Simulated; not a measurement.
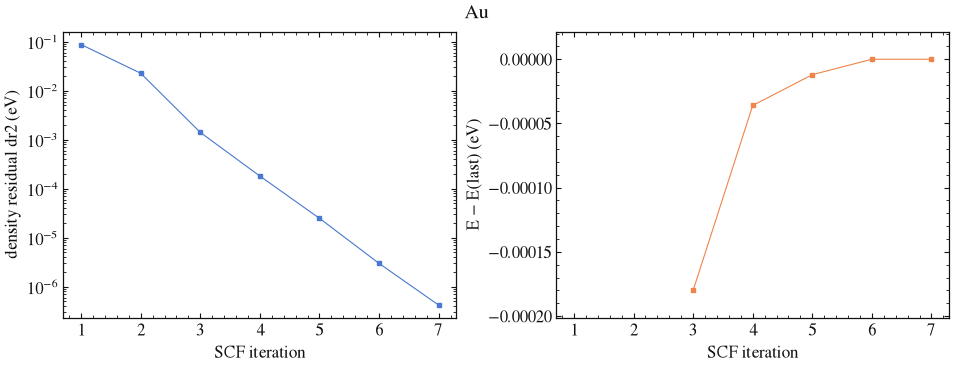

The plot shows the SCF iterations of a calculation: density residual dr2, Harris–Foulkes energy less its last value. The starting density is a sum of atomic densities corrected by a trained network. The first two energies lie far off the scale and aren't drawn.

- system: Au (P1, 8 atoms in the cell)
- method: DFT PBEsol, scalar-relativistic, plane waves, PAW; cutoff 420 eV, 8×8×8 k-mesh, Gaussian smearing of 0.15 eV

### How did this run end?

It was still iterating, at step 7, when the time limit ended it. The residual is still falling at the last step (down to 4 × 10⁻⁷). From the first spectrum the program read the system as a metal and chose the Kerker preconditioner.

### What is the residual at the start and at the end?

It starts near 0.09 and ends near 4 × 10⁻⁷ eV.

Run time: the PBEsol single point behind this (8 atoms in its input) was stopped at its time limit after 4.5 min of wall time on 2 threads of Arm Neoverse V1, with a peak memory of 2 GiB. The host was shared with other jobs. The program was a development build.
